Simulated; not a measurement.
## Run report: SnO₂, geometry relaxation (part 1 of 2)

System: SnO₂ (Fd-3m, 12 atoms in the cell).
Method: DFT LDA, scalar-relativistic, plane waves, PAW, PAW set soft_1, no spin polarisation.

The structure derives from a Materials Project entry. Figures and captions count atoms from 1; the log counts them from 0 in places.

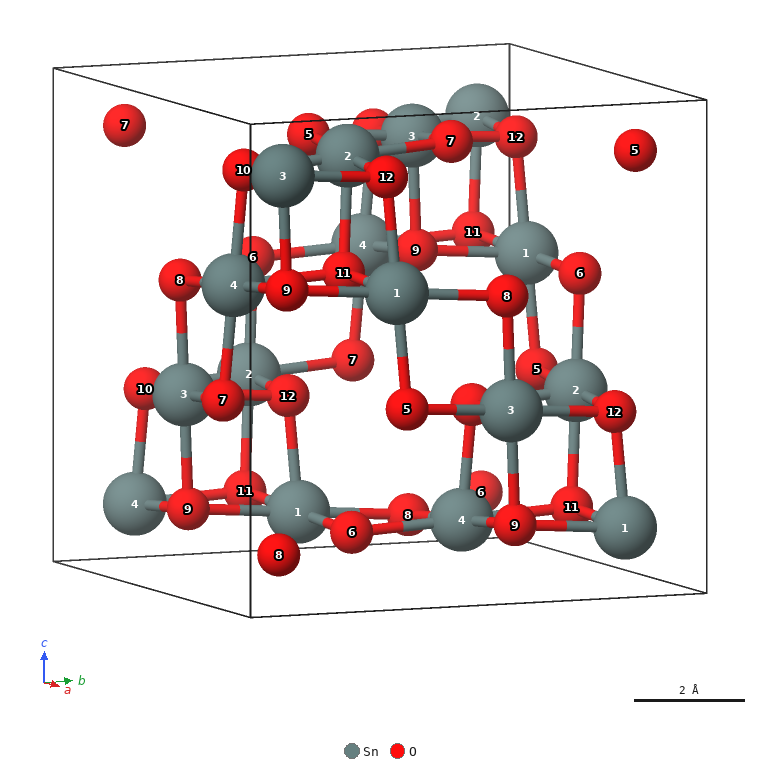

The structure as given in the input (ball-and-stick view of the cell 4 times as large as that of the calculation, set on its symmetry axes, seen slightly off an axis; atoms are numbered from 1 in the order of the input).

The input
```yaml
crystal:
  lattice:
    - [0.0, 4.52347, 4.52347]
    - [4.52347, 0.0, 4.52347]
    - [4.52347, 4.52347, 0.0]
  atoms:
    - { symbol: Sn, position: [0.125, 0.125, 0.625] }
    - { symbol: Sn, position: [0.625, 0.125, 0.125] }
    - { symbol: Sn, position: [0.125, 0.625, 0.125] }
    - { symbol: Sn, position: [0.125, 0.125, 0.125] }
    - { symbol: O, position: [0.890756, 0.890756, 0.890756] }
    - { symbol: O, position: [0.890756, 0.327732, 0.890756] }
    - { symbol: O, position: [0.890756, 0.890756, 0.327732] }
    - { symbol: O, position: [0.327732, 0.890756, 0.890756] }
    - { symbol: O, position: [0.922268, 0.359244, 0.359244] }
    - { symbol: O, position: [0.359244, 0.359244, 0.922268] }
    - { symbol: O, position: [0.359244, 0.922268, 0.359244] }
    - { symbol: O, position: [0.359244, 0.359244, 0.359244] }
basis:
  ecutwfc: 420
kpoints:
  mp_grid: { grid: [4, 4, 4] }
hamiltonian:
  xc: lda
  pseudopotentials: { kind: paw, paw: { folder: soft_1 } }
scf:
  occupations: { method: gaussian, width: 0.1 }
output:
  forces: true
  stress: true
  eigenvalues: true
relax:
  adjacent_minimum: "off"
  f_tol: 0.05
  max_steps: 80
  cell: { stress_tol: 0.5 }
```

Machine: 4 threads of AMD EPYC (Zen 3), 32 GiB of memory available, shared host.

Run as:
```bash
dft run input.yaml --threads 4 --pin off --max-ram 8192MiB --backend cpu --events-out ev --progress --plain --runs-dir out
```

Output
```
Warning: [file] the record states the generating functional pbe (its physics header spells it `PBE`), which answers neither for hamiltonian.xc's functional nor for the lda family's — results may be inconsistent (PPs are generated against a specific XC)
Warning: [file] the record states the generating functional pbe (its physics header spells it `PBE`), which answers neither for hamiltonian.xc's functional nor for the lda family's — results may be inconsistent (PPs are generated against a specific XC)
Engine: dft, x86_64-unknown-linux-gnu
Pseudopotentials: kind: paw
Pseudopotential: Sn, paw, valence charge 14, recommended cutoff 420 eV (normal), [file]
Pseudopotential: O, paw, valence charge 6, recommended cutoff 420 eV (normal), [file]
Functional definition: SPW92
  exchange = slater_x
  correlation = pw_c
Crystal: 12 atoms, lattice volume = 185.117 Å³
Basis set: ecut = 420 eV, 3695 PW (Γ)
Bands: 64, of which v1, the nominal top of the filled ones, is band 52 counted from 1 (51 counted from 0)
Symmetry: 48 space group operations
Space group: Fd-3m (ITA 227), of the structure as read, at distance tolerance 5.7e-5 Å
k-points: 8 of 64
Non-local potential: Sn, projectors of the file, l = 0: 2, l = 1: 2, l = 2: 2, l = 3: 1
Non-local potential: O, projectors of the file, l = 0: 2, l = 1: 2, l = 2: 1
PAW form: soft (Blöchl's): semilocal exchange-correlation on the pseudo side does not see the compensation charge
PAW frozen core: Sn, regenerated for the run's functional, and the local potential with it (the file was generated under x = pbe(κ = 0.804, μ = 0.2195149727645171), c = pbe(β = 0.06672455060314922))
PAW frozen core: O, regenerated for the run's functional, and the local potential with it (the file was generated under x = pbe(κ = 0.804, μ = 0.2195149727645171), c = pbe(β = 0.06672455060314922))
PAW one-centre angular grid: Sn, 590 points (default); XC on 64 Gauss nodes
PAW one-centre angular grid: O, 110 points (default); XC on 64 Gauss nodes
Initial density: superposition of atomic densities (chi_scale 0.1, normalization cell, long waves kept (reshape's long-wave potential 0.17 eV rms))
Initial wavefunctions: pseudopotential atomic-orbital guess
Functional: x = slater, c = lda
SCF iter   1: F=—  HF=-27959.002368 eV  |F-HF|=—  |Δ(HF+E_count)|=         —  Δρ=5.25e-2  dr2=4.10e0  ethr=3.10e-3  ⟨swp⟩=6.0  Hψ=2214  notcnv=0  defer=10
preconditioner: auto → Resta (q_TF=auto, 2.478 Å⁻¹)  ε∞=3.2  [insulator: Δε(μ)=1.959 eV  Ē_g=18.904 eV  σ=0.100 eV  W_gap=1.00  n_scr=58 (ndim 8)  ℏωp=27.8 eV  f_vac=0.155  D(μ)=0.00/eV (n_scr^D=0)  ε∞_Penn≈3.2]
SCF iter   2: F=—  HF=-27957.981597 eV  |F-HF|=—  |Δ(HF+E_count)|=    1.02e0  Δρ=2.73e-2  dr2=1.09e0  ethr=3.10e-3  ⟨swp⟩=3.0  Hψ=1056  notcnv=0  defer=48
SCF iter   3: F=—  HF=-27957.647558 eV  |F-HF|=—  |Δ(HF+E_count)|=   3.34e-1  Δρ=5.73e-3  dr2=6.78e-2  ethr=1.04e-3  ⟨swp⟩=2.4  Hψ=710  notcnv=0  defer=48
SCF iter   4: F=—  HF=-27957.637338 eV  |F-HF|=—  |Δ(HF+E_count)|=   1.02e-2  Δρ=2.41e-3  dr2=6.94e-3  ethr=6.52e-5  ⟨swp⟩=2.0  Hψ=742  notcnv=0  defer=48
SCF iter   5: F=—  HF=-27957.637830 eV  |F-HF|=—  |Δ(HF+E_count)|=   4.92e-4  Δρ=6.22e-4  dr2=5.98e-4  ethr=6.68e-6  ⟨swp⟩=2.2  Hψ=723  notcnv=0  defer=48
SCF iter   6: F=—  HF=-27957.638297 eV  |F-HF|=—  |Δ(HF+E_count)|=   4.67e-4  Δρ=8.59e-5  dr2=2.05e-5  ethr=5.75e-7  ⟨swp⟩=2.8  Hψ=925  notcnv=0  defer=48
SCF iter   7: F=—  HF=-27957.638424 eV  |F-HF|=—  |Δ(HF+E_count)|=   1.27e-4  Δρ=1.66e-5  dr2=7.02e-7  ethr=1.97e-8  ⟨swp⟩=2.0  Hψ=660  notcnv=0  defer=48
SCF iter   8: F=-27957.638425 eV  HF=-27957.638425 eV  |F-HF|=1.72e-8  |Δ(HF+E_count)|=   1.55e-6  Δρ=2.87e-6  dr2=1.44e-8  ethr=9.62e-11  ⟨swp⟩=15.0  Hψ=2750  notcnv=0
SCF 1 converged in 8 iterations: F = -27957.638425 eV  dr2 = 1.44e-8
  greatest PAW one-centre occupation: 0.997 electrons in one spin orbital (limit 2), on the Sn atom at site 3 (counted from 0), in its partial waves of l = 2
relax step   1: F+E_penalty+E_count = -27957.63842531 eV  Δ(F+E_penalty+E_count) = +0.000e0 eV  max|allowed force component| = 3.969e-1 eV/Å  Δτ_max = 0.0000 Å  P = -8.509 GPa  Ω = 185.117 Å³  (8 SCF iters, dr2 threshold 1.00e-7 eV, accepted)
Crystal: 12 atoms, lattice volume = 170.341 Å³
Basis set: ecut = 420 eV, 3383 PW (Γ)
Initial density: handed on by an earlier stage of this run
Initial wavefunctions: those handed on with the density
iter 1 solved again at ethr=1.06e-4 eV; its pass at ethr=3.10e-3 eV (dr2=1.11e-1 eV) is discarded
SCF iter   1: F=—  HF=-27957.983811 eV  |F-HF|=—  |Δ(HF+E_count)|=         —  Δρ=8.15e-3  dr2=1.05e-1  ethr=1.06e-4  ⟨swp⟩=2.6  Hψ=2558  notcnv=0
preconditioner: auto → Resta (q_TF=auto, 2.513 Å⁻¹)  ε∞=3.3  [insulator: Δε(μ)=2.207 eV  Ē_g=18.971 eV  σ=0.100 eV  W_gap=1.00  n_scr=58 (ndim 8)  ℏωp=29.0 eV  f_vac=0.170  D(μ)=0.00/eV (n_scr^D=0)  ε∞_Penn≈3.3]
SCF iter   2: F=—  HF=-27957.954018 eV  |F-HF|=—  |Δ(HF+E_count)|=   2.98e-2  Δρ=3.14e-3  dr2=1.60e-2  ethr=1.01e-4  ⟨swp⟩=2.0  Hψ=785  notcnv=0
SCF iter   3: F=—  HF=-27957.949953 eV  |F-HF|=—  |Δ(HF+E_count)|=   4.07e-3  Δρ=1.23e-3  dr2=3.46e-3  ethr=1.54e-5  ⟨swp⟩=2.5  Hψ=876  notcnv=0
SCF iter   4: F=—  HF=-27957.949234 eV  |F-HF|=—  |Δ(HF+E_count)|=   7.20e-4  Δρ=3.46e-4  dr2=2.29e-4  ethr=3.33e-6  ⟨swp⟩=2.0  Hψ=704  notcnv=0
SCF iter   5: F=—  HF=-27957.949353 eV  |F-HF|=—  |Δ(HF+E_count)|=   1.19e-4  Δρ=8.10e-5  dr2=1.20e-5  ethr=2.20e-7  ⟨swp⟩=2.6  Hψ=739  notcnv=0
SCF iter   6: F=-27957.949363 eV  HF=-27957.949362 eV  |F-HF|=5.52e-7  |Δ(HF+E_count)|=   9.87e-6  Δρ=1.63e-5  dr2=5.92e-7  ethr=1.15e-9  ⟨swp⟩=10.2  Hψ=2841  notcnv=0
SCF 2 converged in 6 iterations: F = -27957.949363 eV  dr2 = 5.92e-7
  greatest PAW one-centre occupation: 0.997 electrons in one spin orbital (limit 2), on the Sn atom at site 2 (counted from 0), in its partial waves of l = 2
relax step   2: F+E_penalty+E_count = -27957.94936300 eV  Δ(F+E_penalty+E_count) = -3.109e-1 eV  max|allowed force component| = 1.568e-1 eV/Å  Δτ_max = 0.0306 Å  P = +0.761 GPa  Ω = 170.341 Å³  energy of the carried Pulay correction = +4.263e-2 eV  (6 SCF iters, dr2 threshold 1.20e-6 eV, accepted)
Crystal: 12 atoms, lattice volume = 174.651 Å³
Basis set: ecut = 420 eV, 3479 PW (Γ)
iter 1 solved again at ethr=1.68e-5 eV; its pass at ethr=3.10e-3 eV (dr2=1.75e-2 eV) is discarded
SCF iter   1: F=—  HF=-27957.982688 eV  |F-HF|=—  |Δ(HF+E_count)|=         —  Δρ=4.92e-3  dr2=1.72e-2  ethr=1.68e-5  ⟨swp⟩=2.4  Hψ=2673  notcnv=0
preconditioner: auto → Resta (q_TF=auto, 2.502 Å⁻¹)  ε∞=3.3  [insulator: Δε(μ)=2.090 eV  Ē_g=18.854 eV  σ=0.100 eV  W_gap=1.00  n_scr=58 (ndim 8)  ℏωp=28.7 eV  f_vac=0.200  D(μ)=0.00/eV (n_scr^D=0)  ε∞_Penn≈3.3]
SCF iter   2: F=—  HF=-27957.978363 eV  |F-HF|=—  |Δ(HF+E_count)|=   4.32e-3  Δρ=1.97e-3  dr2=2.66e-3  ethr=1.65e-5  ⟨swp⟩=2.0  Hψ=689  notcnv=0
SCF iter   3: F=—  HF=-27957.977980 eV  |F-HF|=—  |Δ(HF+E_count)|=   3.84e-4  Δρ=9.47e-4  dr2=6.69e-4  ethr=2.56e-6  ⟨swp⟩=2.0  Hψ=893  notcnv=0
SCF iter   4: F=—  HF=-27957.977957 eV  |F-HF|=—  |Δ(HF+E_count)|=   2.31e-5  Δρ=8.36e-5  dr2=2.50e-5  ethr=6.43e-7  ⟨swp⟩=2.9  Hψ=892  notcnv=0
SCF iter   5: F=—  HF=-27957.977957 eV  |F-HF|=—  |Δ(HF+E_count)|=   1.33e-7  Δρ=3.26e-5  dr2=2.32e-6  ethr=2.41e-8  ⟨swp⟩=2.0  Hψ=911  notcnv=0
SCF iter   6: F=-27957.977957 eV  HF=-27957.977957 eV  |F-HF|=1.21e-7  |Δ(HF+E_count)|=   3.43e-7  Δρ=7.99e-6  dr2=1.61e-7  ethr=1.15e-9  ⟨swp⟩=11.9  Hψ=2592  notcnv=0
SCF 3 converged in 6 iterations: F = -27957.977957 eV  dr2 = 1.61e-7
relax step   3: F+E_penalty+E_count = -27957.97795729 eV  Δ(F+E_penalty+E_count) = -2.859e-2 eV  max|allowed force component| = 3.848e-2 eV/Å  Δτ_max = 0.0376 Å  P = +0.067 GPa  Ω = 174.651 Å³  energy of the carried Pulay correction = +2.983e-2 eV  (6 SCF iters, dr2 threshold 1.20e-6 eV, accepted)
Initial wavefunctions: pseudopotential atomic-orbital guess (no wavefunctions were taken with the density)
iter 1 solved again at ethr=1.56e-7 eV; its pass at ethr=3.10e-3 eV (dr2=1.62e-4 eV) is discarded
SCF iter   1: F=—  HF=-27957.955872 eV  |F-HF|=—  |Δ(HF+E_count)|=         —  Δρ=3.79e-4  dr2=3.43e-5  ethr=1.56e-7  ⟨swp⟩=4.0  Hψ=3807  notcnv=0
preconditioner: auto → Resta (q_TF=auto, 2.502 Å⁻¹)  ε∞=3.3  [insulator: Δε(μ)=2.042 eV  Ē_g=18.868 eV  σ=0.100 eV  W_gap=1.00  n_scr=58 (ndim 8)  ℏωp=28.7 eV  f_vac=0.197  D(μ)=0.00/eV (n_scr^D=0)  ε∞_Penn≈3.3]
SCF iter   2: F=—  HF=-27957.955877 eV  |F-HF|=—  |Δ(HF+E_count)|=   4.40e-6  Δρ=1.77e-4  dr2=8.79e-6  ethr=3.30e-8  ⟨swp⟩=2.0  Hψ=712  notcnv=0
SCF iter   3: F=—  HF=-27957.955989 eV  |F-HF|=—  |Δ(HF+E_count)|=   1.12e-4  Δρ=5.84e-5  dr2=8.13e-7  ethr=8.45e-9  ⟨swp⟩=2.1  Hψ=570  notcnv=0
SCF iter   4: F=—  HF=-27957.955989 eV  |F-HF|=—  |Δ(HF+E_count)|=   1.78e-7  Δρ=2.75e-6  dr2=1.21e-8  ethr=7.81e-10  ⟨swp⟩=2.0  Hψ=743  notcnv=0
SCF iter   5: F=-27957.955989 eV  HF=-27957.955989 eV  |F-HF|=1.99e-9  |Δ(HF+E_count)|=   2.23e-9  Δρ=1.26e-6  dr2=2.70e-9  ethr=1.15e-11  ⟨swp⟩=9.8  Hψ=2269  notcnv=0
SCF 4 converged in 5 iterations: F = -27957.955989 eV  dr2 = 2.70e-9
relax step   4: F+E_penalty+E_count = -27957.95598884 eV  Δ(F+E_penalty+E_count) = +2.197e-2 eV  max|allowed force component| = 3.879e-2 eV/Å  Δτ_max = 0.0000 Å  P = -0.157 GPa  Ω = 174.651 Å³  stress off target by 1.57e-1 GPa  SCF on the basis re-selected at this cell (its energy is not comparable with the rows above)  (5 SCF iters)
```

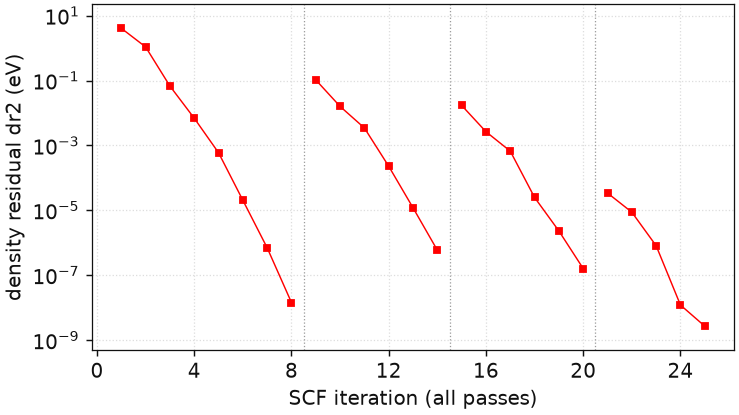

Convergence of the self-consistent field: density residual dr2 against the SCF iteration. The dotted lines part the SCF passes of the relaxation: geometry steps, rejected trials and re-solves on a re-selected basis. The passes take 8, 6, 6 and 5 iterations.

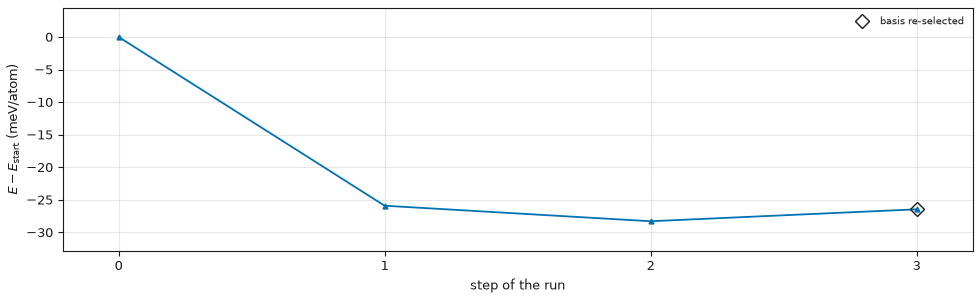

Progress of the relaxation, step by step (the first geometry is step 0 here and step 1 in the log).

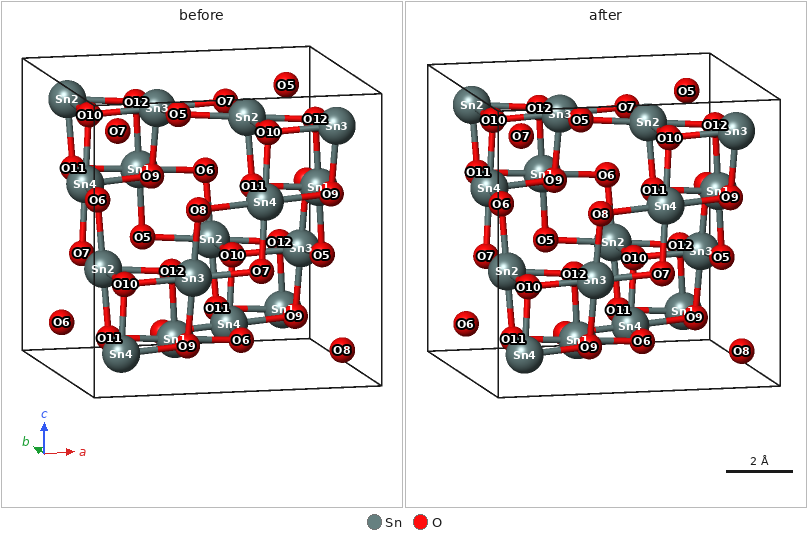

Before (left) and after (right) the relaxation, at one scale (ball-and-stick view of the cell 4 times as large as that of the calculation, set on its symmetry axes, seen slightly off an axis). The largest moves relative to the cell, 0.007 Å, are those of 8 atoms (O5, O6, O7, O8 and others). Sn stays in place. Cell: a = b = c 9.047 → 8.873 Å (−1.9 %). Volume −5.7 %. Among the contacts that change: Sn1–O11 2.129 → 2.084 Å. The space group stays Fd-3m (No. 227). Over 2 geometry steps the energy falls by 28.3 meV per atom. The largest force component goes from 0.4 to 0.039 eV/Å. Pressure: −8.51 GPa at the start and −0.16 GPa at the end. A last SCF at the same geometry on a re-selected plane-wave basis shifts the energy by +1.8 meV per atom. (Atoms are counted from 1 in the order of the input.)

The LDA cell relaxation behind this (12 atoms in its input) took 6.4 s on 4 threads of AMD EPYC 7R43 (Zen 3). The machine was shared, and the program was a development build.
